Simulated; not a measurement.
# Structure of Hf₃N₄

Hf₃N₄ in the orthorhombic space group Pnma; a = 9.797 Å, b = 3.235 Å and c = 10.689 Å. The picture shows the structure after relaxing cell and atoms with r²SCAN.

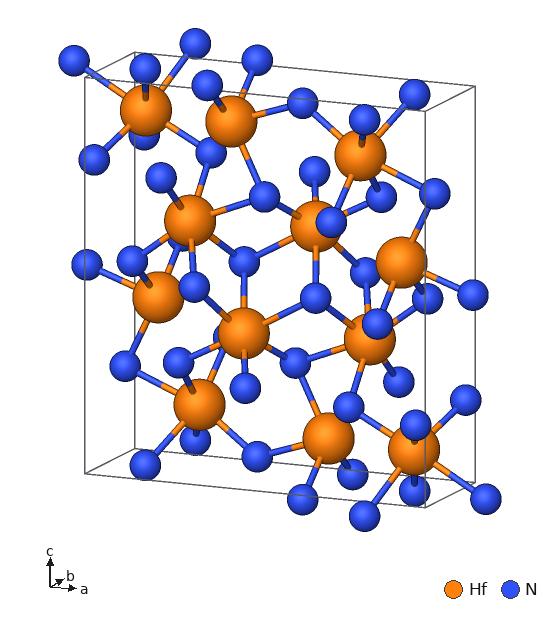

The frame is the conventional cell. Atoms beyond the cell are drawn where they complete the neighbours of those inside.

Of the 12 Hf atoms in the cell, 4 have six N neighbours, three at 2.08–2.11 Å and three at 2.33–2.36 Å, at the corners of a distorted octahedron. 4 have four N neighbours, 2.08–2.17 Å away. The other 4 have six N neighbours, one at 2.08 Å and five at 2.20–2.30 Å. Taken together, the bonds run through the whole crystal in three dimensions.

The conventional cell holds 4 formula units in 338.8 Å³, which makes a density of 11.60 g/cm³. The structure is taken as given: this run doesn't tell whether it is the form that the compound takes at room conditions.

Run time: 4.4 min on 4 threads of Arm Neoverse V2, shared host (cell relaxation, r2SCAN, Hf3N4, 28 atoms, k-mesh 3×8×3, cutoff 500 eV).
